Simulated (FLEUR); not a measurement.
System: NaCl, space group Pm-3m (No. 221).

Structure:
```cif
data_structure
_symmetry_space_group_name_H-M 'P 1'
_symmetry_Int_Tables_number 1
_cell_length_a 3.5022
_cell_length_b 3.5022
_cell_length_c 3.5022
_cell_angle_alpha 90.000
_cell_angle_beta 90.000
_cell_angle_gamma 90.000
_cell_volume 42.96
loop_
_atom_site_label
_atom_site_type_symbol
_atom_site_fract_x
_atom_site_fract_y
_atom_site_fract_z
_atom_site_occupancy
Cl1 Cl 0.50000 0.50000 0.50000 1
Na1 Na 0.00000 0.00000 0.00000 1
```

Calculation (FLEUR MaX-R8.1 (later development tree)): all-electron LAPW DFT, no spin polarisation; energies at scaled volumes of the given cell, shape and fractions fixed, counted from the fit's minimum, third-order Birch-Murnaghan fit. Level: PBEsol.

k mesh 8×8×8; occupations Fermi–Dirac; smearing width 0.05 eV; potentials all electron; program settings basis FLAPW, kmax 4.1 1/bohr.

Describe the result: the energy against volume. The volume takes the values 20.19, 20.62, 21.05, 21.48, 21.91, 22.34, 22.77 Å³/atom.

A third-order Birch–Murnaghan fit gives V0 = 20.48 Å³/atom, B0 = 28.5 GPa and B′ = 4.7. The energy is 0.38 meV/atom at volume 20.19 Å³/atom and 18.60 meV/atom at 22.77 Å³/atom; the lowest computed point is at volume 20.62 Å³/atom (0.08 meV/atom), and no other minimum shows.

```tsv
volume (Å³/atom)	energy (meV/atom)
20.19	0.38
20.62	0.08
21.05	1.33
21.48	3.95
21.91	7.79
22.34	12.72
22.77	18.60
```

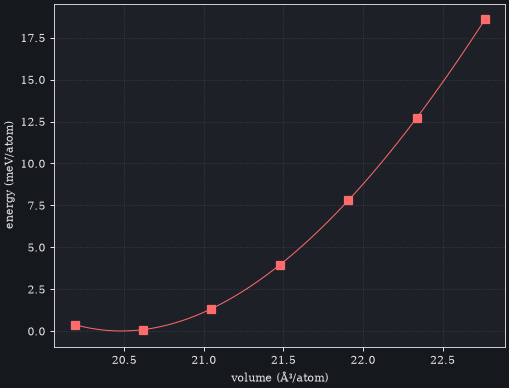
